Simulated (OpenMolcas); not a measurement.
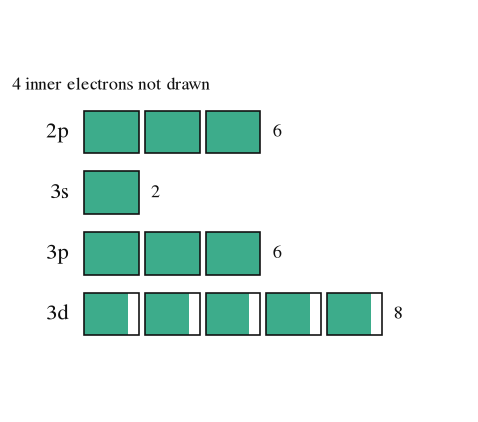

Fig. 1: The outer shells of the leading configuration of the lowest level: a box for each of the 2l + 1 orbitals, shaded by the share of the shell that is filled, with the electron count at the right.

# Multiconfigurational calculation, with input and output: Cu³⁺

System: Cu³⁺, among 8 point charges of −1.04 e at 2.02 Å, cube (Oh), whose field is part of the energies.
Method: state-averaged CASSCF, active space 8 electrons in the shell 3d, basis ANO-RCC-VDZP, DKH2 scalar Hamiltonian, spin-orbit coupling by RASSI with atomic mean-field integrals (OpenMolcas).

**Results in brief**

| quantity | value |
| --- | --- |
| outcome | converged |
| energy of the lowest spin-free term | −1657.45483 hartree |
| energy of the lowest spin-orbit level | −1657.46145 hartree |
| largest spread among components of a term | 0.0 cm⁻¹ |
| hardware | 1 thread of Arm Neoverse V2, 24 GiB of memory available, shared host |
| wall time | 4.4 s |

**Remarks**

Without dynamic correlation the splittings between terms come out too large, often by 20 to 50 %. Limits: point charges lack covalency, field too small at true ligand charges.

**The input**
```
&GATEWAY
Coord
1

Cu 0.0 0.0 0.0
Basis=ANO-RCC-VDZP
Group=XYZ
NoMove
AngMom=0.0 0.0 0.0
AMFI
XField
4 Angstrom 0
1.166248 1.166248 1.166248 -1.040000
1.166248 1.166248 -1.166248 -1.040000
1.166248 -1.166248 1.166248 -1.040000
1.166248 -1.166248 -1.166248 -1.040000
&SEWARD
&RASSCF
FileOrb=start.orb
Symmetry=1
Spin=3
nActEl=8 0 0
Inactive=3 6
Ras2=5 0
CIRoot=10 10 1
SDav=10
CIMx=300
Iter=120 100
PrWF=0.3
OrbListing=Nothing
MaxOrb=0
>>> COPY $Project.JobIph JOB001
&RASSCF
FileOrb=start.orb
Symmetry=1
Spin=1
nActEl=8 0 0
Inactive=3 6
Ras2=5 0
CIRoot=15 15 1
SDav=15
CIMx=300
Iter=120 100
PrWF=0.3
OrbListing=Nothing
MaxOrb=0
>>> COPY $Project.JobIph JOB002
&RASSI
NrOfJobIphs=2 10 15
1 2 3 4 5 6 7 8 9 10
1 2 3 4 5 6 7 8 9 10 11 12 13 14 15
IphNames
JOB001
JOB002
EJob
SpinOrbit
DIPRint=1.0
SOCoupling=1000.0
Subsets=2
Property=9
'ANGMOM' 1 'ANGMOM' 2 'ANGMOM' 3 'MLTPL  1' 1 'MLTPL  1' 2 'MLTPL  1' 3
'AMFI' 1 'AMFI' 2 'AMFI' 3
SOProperty=3
'ANGMOM' 1 'ANGMOM' 2 'ANGMOM' 3
```

The file start.orb holds starting orbitals from an earlier step. A driver script formed the levels outside the program, from RASSI's spin-orbit matrix and the active-space energies, averaged over the components of each term or state.

Launched with:
```bash
OMP_NUM_THREADS=1 MOLCAS_MEM=1689 MOLCAS_PROJECT=a pymolcas a.inp > a.log  # once for each step of the input, in one work folder
```

**The program's output (extracts)**
```
--- SEWARD ---
Basis set label: CU.ANO-RCC...5S4P2D1F.

      Electronic valence basis set:
      ------------------
      Associated Effective Charge  29.000000 au
      Associated Actual Charge     29.000000 au
      Nuclear Model: Point charge

      Shell  nPrim  nBasis  Cartesian Spherical Contaminant
         s      21       5        X
         p      15       4        X
         d      10       2                 X
         f       6       1                 X
                  Relativistic Douglas-Kroll-Hess integrals:
                    - DKH order of Hamiltonian: 2
                    - DKH order of Properties : 0
                  Atomic mean-field integrals
--- RASSCF ---
Wave function specifications:
      -----------------------------

      Number of closed shell electrons          18
      Number of electrons in active shells       8
      Max number of holes in RAS1 space          0
      Max nr of electrons in RAS3 space          0
      Number of inactive orbitals                9
      Number of active orbitals                  5
      Number of secondary orbitals              20
      Spin quantum number                      1.0
      State symmetry                             1
Orbital specifications:
      -----------------------

      Symmetry species                           1   2
                                                ag  au
      Frozen orbitals                            0   0
      Inactive orbitals                          3   6
      Active orbitals                            5   0
      RAS1 orbitals                              0   0
      RAS2 orbitals                              5   0
      RAS3 orbitals                              0   0
      Secondary orbitals                         7  13
      Deleted orbitals                           0   0
      Number of basis functions                 15  19
      Number of CSFs                            10
      Number of root(s) required                10
      Iter CI   SX   CI       RASSCF       Energy    max ROT     max BLB   max BLB  Level Ln srch  Step   QN
          iter iter root      energy       change     param      element    value   shift minimum  type update
 Nr of preliminary CI iterations:   1
      Total energies have been shifted. Add                -1000.00 au
        1   1    5    0  -657.00807616    0.00E+00  -1.47E-01*   4  11 1  7.50E-01*  0.00   0.00    SX    NO
        2   1    5    0  -657.31293520   -3.05E-01*  8.09E-02    6  12 2  4.85E-01*  0.00   0.00    SX    NO
        3   1    5    0  -657.35856158   -4.56E-02*  6.55E-02    5  11 2 -2.86E-01*  0.00   0.00    SX    NO
        4   1    5    0  -657.38551807   -2.70E-02* -5.13E-02    6  12 2  2.32E-01*  0.00   0.00    SX    NO
        5   1    5    0  -657.39680965   -1.13E-02* -2.09E-02    4  10 2 -1.84E-01*  0.00   0.55    LS   YES
        6   1    5    0  -657.42102787   -2.42E-02* -2.60E-03    4  11 1  1.70E-02*  0.00   1.11    QN   YES
        7   1    4    0  -657.42126077   -2.33E-04*  7.03E-05    6  12 2  1.14E-03*  0.00   0.97    QN   YES
        8   1    3    0  -657.42126121   -4.46E-07* -7.00E-06    4  10 2  9.23E-05   0.00   1.05    QN   YES
        9   1    3    0  -657.42126122   -3.72E-09   1.30E-06    4  11 1  5.70E-06   0.00   1.08    QN   YES
      Convergence after  9 iterations
       10   1    3    0  -657.42126122   -3.34E-11   1.30E-06    7  14 1  3.34E-07   0.00   1.08    QN   YES
      Natural orbitals and occupation numbers for root  1
      sym 1:   1.955750   1.044250   1.955750   1.044250   2.000000
      Natural orbitals and occupation numbers for root  2
      sym 1:   1.834340   1.834340   1.165660   1.165660   2.000000
      Natural orbitals and occupation numbers for root  3
      sym 1:   1.957819   1.042181   1.957819   1.042181   2.000000
::    RASSCF root number  1 Total energy:  -1657.45483136
::    RASSCF root number  2 Total energy:  -1657.45483136
::    RASSCF root number  3 Total energy:  -1657.45483136
::    RASSCF root number  4 Total energy:  -1657.45020704
::    RASSCF root number  5 Total energy:  -1657.45020704
::    RASSCF root number  6 Total energy:  -1657.45020704
::    RASSCF root number  7 Total energy:  -1657.44445619
::    RASSCF root number  8 Total energy:  -1657.35101360
::    RASSCF root number  9 Total energy:  -1657.35101360
::    RASSCF root number 10 Total energy:  -1657.35101360
--- RASSCF ---
Wave function specifications:
      -----------------------------

      Number of closed shell electrons          18
      Number of electrons in active shells       8
      Max number of holes in RAS1 space          0
      Max nr of electrons in RAS3 space          0
      Number of inactive orbitals                9
      Number of active orbitals                  5
      Number of secondary orbitals              20
      Spin quantum number                      0.0
      State symmetry                             1
Orbital specifications:
      -----------------------

      Symmetry species                           1   2
                                                ag  au
      Frozen orbitals                            0   0
      Inactive orbitals                          3   6
      Active orbitals                            5   0
      RAS1 orbitals                              0   0
      RAS2 orbitals                              5   0
      RAS3 orbitals                              0   0
      Secondary orbitals                         7  13
      Deleted orbitals                           0   0
      Number of basis functions                 15  19
      Number of CSFs                            15
      Number of root(s) required                15
      Iter CI   SX   CI       RASSCF       Energy    max ROT     max BLB   max BLB  Level Ln srch  Step   QN
          iter iter root      energy       change     param      element    value   shift minimum  type update
 Nr of preliminary CI iterations:   1
      Total energies have been shifted. Add                -1000.00 au
        1   1    3    0  -657.32454198    0.00E+00   3.30E-03    8  15 1 -1.26E-02*  0.00   0.00    SX    NO
        2   1    4    0  -657.32461992   -7.79E-05* -2.10E-03    6  10 2 -1.10E-02*  0.00   0.00    SX    NO
        3   1    4    0  -657.32463928   -1.94E-05* -1.88E-03    6  10 2  7.74E-03*  0.00   0.00    SX    NO
        4   1    4    0  -657.32465217   -1.29E-05* -1.57E-03    6  10 2 -6.77E-03*  0.00   0.00    SX    NO
        5   1    4    0  -657.32466146   -9.29E-06*  7.19E-04    6  10 2  5.69E-03*  0.00   0.54    LS   YES
        6   1    3    0  -657.32468467   -2.32E-05*  3.42E-06    8  15 1 -2.08E-05   0.00   1.00    QN   YES
        7   1    2    0  -657.32468467   -3.99E-10   1.91E-07    6  10 2 -2.38E-06   0.00   1.05    QN   YES
      Convergence after  7 iterations
        8   1    2    0  -657.32468467   -2.05E-12   1.91E-07    6  10 2 -2.51E-07   0.00   1.05    QN   YES
      Natural orbitals and occupation numbers for root  1
      sym 1:   1.999039   1.431143   1.503766   1.588139   1.477913
      Natural orbitals and occupation numbers for root  2
      sym 1:   1.999659   1.571750   1.522767   1.466191   1.439632
      Natural orbitals and occupation numbers for root  3
      sym 1:   1.447350   1.562657   1.481036   1.509220   1.999737
::    RASSCF root number  1 Total energy:  -1657.36980763
::    RASSCF root number  2 Total energy:  -1657.36980763
::    RASSCF root number  3 Total energy:  -1657.36980763
::    RASSCF root number  4 Total energy:  -1657.36722234
::    RASSCF root number  5 Total energy:  -1657.36722234
::    RASSCF root number  6 Total energy:  -1657.32352020
::    RASSCF root number  7 Total energy:  -1657.32352020
::    RASSCF root number  8 Total energy:  -1657.32352020
::    RASSCF root number  9 Total energy:  -1657.32093180
::    RASSCF root number 10 Total energy:  -1657.32093180
::    RASSCF root number 11 Total energy:  -1657.32079768
::    RASSCF root number 12 Total energy:  -1657.32079768
::    RASSCF root number 13 Total energy:  -1657.32079768
::    RASSCF root number 14 Total energy:  -1657.31987382
::    RASSCF root number 15 Total energy:  -1657.13171141
--- RASSI ---
SPIN-FREE ENERGIES:
  (Shifted by EMIN (a.u.) =      -1657.4548313570)

 SF State       Relative EMIN(au)   Rel lowest level(eV)    D:o, cm**(-1)      L_eff

     1             0.0000000000        0.0000000000              0.0000         3.0
     2             0.0000000000        0.0000000000              0.0000         3.0
     3             0.0000000000        0.0000000000              0.0000         3.0
     4             0.0046243187        0.1258341229           1014.9206         3.0
     5             0.0046243187        0.1258341229           1014.9206         3.0
     6             0.0046243187        0.1258341229           1014.9206         3.0
     7             0.0103751653        0.2823226291           2277.0856         3.0
    11             0.0850237238        2.3136133891          18660.5504         2.0
    12             0.0850237238        2.3136133891          18660.5504         2.0
    13             0.0850237238        2.3136133891          18660.5504         2.0
    14             0.0876090209        2.3839629075          19227.9576         2.0
    15             0.0876090209        2.3839629075          19227.9576         2.0
    10             0.1038177543        2.8250250125          22785.3634         1.0
     8             0.1038177543        2.8250250125          22785.3634         1.0
     9             0.1038177543        2.8250250125          22785.3634         1.0
    16             0.1313111601        3.5731586959          28819.4685         4.0
    17             0.1313111601        3.5731586959          28819.4685         4.0
    18             0.1313111601        3.5731586959          28819.4685         4.0
    19             0.1338995614        3.6435926829          29387.5569         4.0
    20             0.1338995614        3.6435926829          29387.5569         4.0
    21             0.1340336734        3.6472420573          29416.9911         4.0
    22             0.1340336734        3.6472420573          29416.9911         4.0
    23             0.1340336734        3.6472420573          29416.9911         4.0
    24             0.1349575419        3.6723817996          29619.7568         4.0
    25             0.3231199519        8.7925418154          70916.6323         0.0
     Dipole printing threshold changed to   1.00000000E+00
Eigenvalues of complex Hamiltonian:
   -----------------------------------
  (Shifted by EMIN (a.u.) =      -1657.4548313570)

 SO State       Relative EMIN(au)   Rel lowest level(eV)    D:o, cm**(-1)     J-value

     1            -0.0066216163        0.0000000000              0.0000         3.2
     2            -0.0053653214        0.0341855250            275.7249         2.4
     3            -0.0053653214        0.0341855250            275.7249         3.5
     4            -0.0053653214        0.0341855250            275.7249         3.4
     5            -0.0040000221        0.0713372112            575.3734         3.2
     6            -0.0040000221        0.0713372112            575.3734         3.1
     7            -0.0014268496        0.1413568016           1140.1195         3.1
     8            -0.0014268496        0.1413568016           1140.1195         3.0
     9            -0.0014268496        0.1413568016           1140.1195         3.1
    10             0.0054111152        0.3274273026           2640.8793         2.4
    11             0.0054111152        0.3274273026           2640.8793         2.4
    12             0.0054111152        0.3274273026           2640.8793         2.4
    13             0.0055247597        0.3305197282           2665.8214         2.1
    14             0.0055247597        0.3305197282           2665.8214         2.7
    15             0.0055247597        0.3305197282           2665.8214         2.3
    16             0.0067963394        0.3651211744           2944.9009         2.4
    17             0.0100931114        0.4548309106           3668.4587         2.0
    18             0.0100931114        0.4548309106           3668.4587         1.2
    19             0.0145694508        0.5766383122           4650.9016         1.9
    20             0.0145694508        0.5766383122           4650.9016         1.4
    21             0.0145694508        0.5766383122           4650.9016         1.9
    22             0.0835719064        2.4542907827          19795.1901         1.0
    23             0.0835719064        2.4542907827          19795.1901         1.8
    24             0.0835719064        2.4542907827          19795.1901         1.8
    25             0.0856704306        2.5113945360          20255.7630         1.0
    26             0.0856704306        2.5113945360          20255.7630         2.0
    27             0.1037420565        3.0031485280          24222.0264         1.3
    28             0.1037420565        3.0031485280          24222.0264         1.6
    29             0.1037420565        3.0031485280          24222.0264         1.8
    30             0.1041345273        3.0138282023          24308.1638         1.0
    31             0.1041345273        3.0138282023          24308.1638         2.0
    32             0.1059760034        3.0639373188          24712.3211         0.7
    33             0.1059760034        3.0639373188          24712.3211         0.6
    34             0.1059760034        3.0639373188          24712.3211         0.9
    35             0.1076161880        3.1085690163          25072.3000         0.0
    36             0.1314564636        3.7572959639          30304.6357         3.5
    37             0.1314564636        3.7572959639          30304.6357         3.0
    38             0.1314564636        3.7572959639          30304.6357         3.0
    39             0.1340526081        3.8279406556          30874.4235         3.5
    40             0.1340526081        3.8279406556          30874.4235         2.8
    41             0.1341682841        3.8310883590          30899.8115         3.8
Weights of the five most important spin-orbit-free states for each spin-orbit state.

 SO State  Total energy (au)           Spin-free states, spin, and weights
 -------------------------------------------------------------------------------------------------------
    1        -0.006622       2 1.0  0.3330    1 1.0  0.3330    3 1.0  0.3330   24 0.0  0.0009   10 1.0  0.0000
    2        -0.005365       3 1.0  0.3606    2 1.0  0.3462    1 1.0  0.1054    4 1.0  0.0872    6 1.0  0.0650
    3        -0.005365       3 1.0  0.3361    1 1.0  0.3135    2 1.0  0.1625    5 1.0  0.0915    4 1.0  0.0660
    4        -0.005365       1 1.0  0.3933    2 1.0  0.3034    3 1.0  0.1154    6 1.0  0.0925    5 1.0  0.0606
    5        -0.004000       2 1.0  0.2637    6 1.0  0.1867    4 1.0  0.1536    5 1.0  0.1449    1 1.0  0.1262
    6        -0.004000       3 1.0  0.2187    1 1.0  0.2162    5 1.0  0.1786    4 1.0  0.1699    6 1.0  0.1368
    7        -0.001427       4 1.0  0.2259    3 1.0  0.1946    2 1.0  0.1797    7 1.0  0.1323    5 1.0  0.1279
    8        -0.001427       1 1.0  0.1764    3 1.0  0.1742    4 1.0  0.1733    6 1.0  0.1668    5 1.0  0.1340
    9        -0.001427       5 1.0  0.2122    1 1.0  0.1979    6 1.0  0.1870    2 1.0  0.1709    7 1.0  0.1323
   10         0.005411       2 1.0  0.2591    7 1.0  0.2507    3 1.0  0.1820    1 1.0  0.1284    6 1.0  0.0886
   11         0.005411       7 1.0  0.2507    3 1.0  0.2260    2 1.0  0.2038    1 1.0  0.1397    5 1.0  0.0883
   12         0.005411       1 1.0  0.3014    7 1.0  0.2507    3 1.0  0.1614    2 1.0  0.1066    5 1.0  0.0867
```

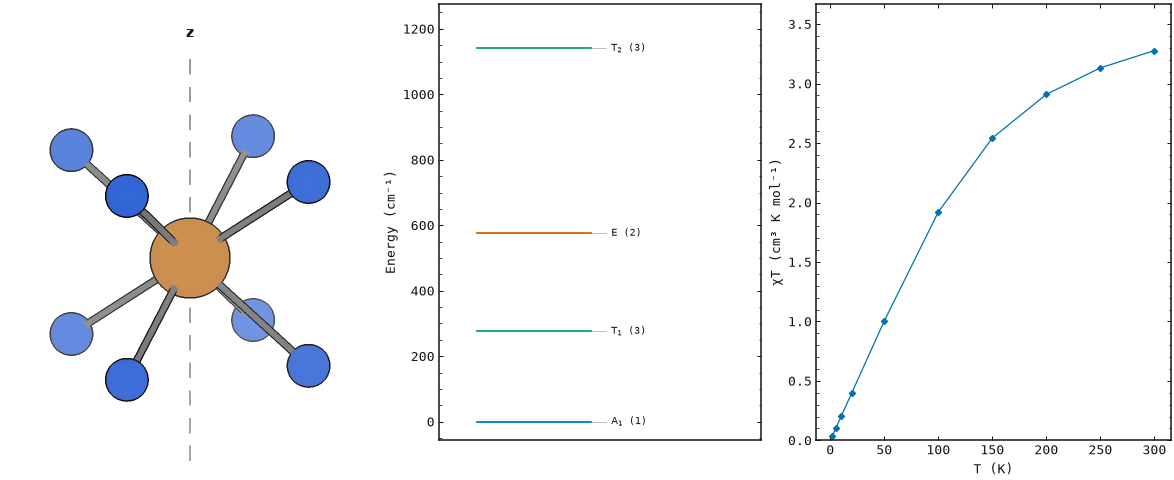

Fig. 2: Cu³⁺ (3d⁸) among 8 point charges of −1.04 e at 2.02 Å, arranged as: cube (Oh), with its levels and susceptibility. Labels give the representation in O, Td, D4 or D3 as the site allows (double group for half-integer spin) where it could be assigned and, in brackets, the degeneracy; spin-free states, where drawn, share the zero of the spin-orbit levels. Powder susceptibility by Van Vleck's formula. The ground level is A₁, non-degenerate, 100 % from states of spin multiplicity 3. The next level lies at 276 cm⁻¹ (T₁). χT is 0.0402 cm³ K mol⁻¹ at 2 K and 3.28 at 300 K, an effective moment of 5.12 μB.
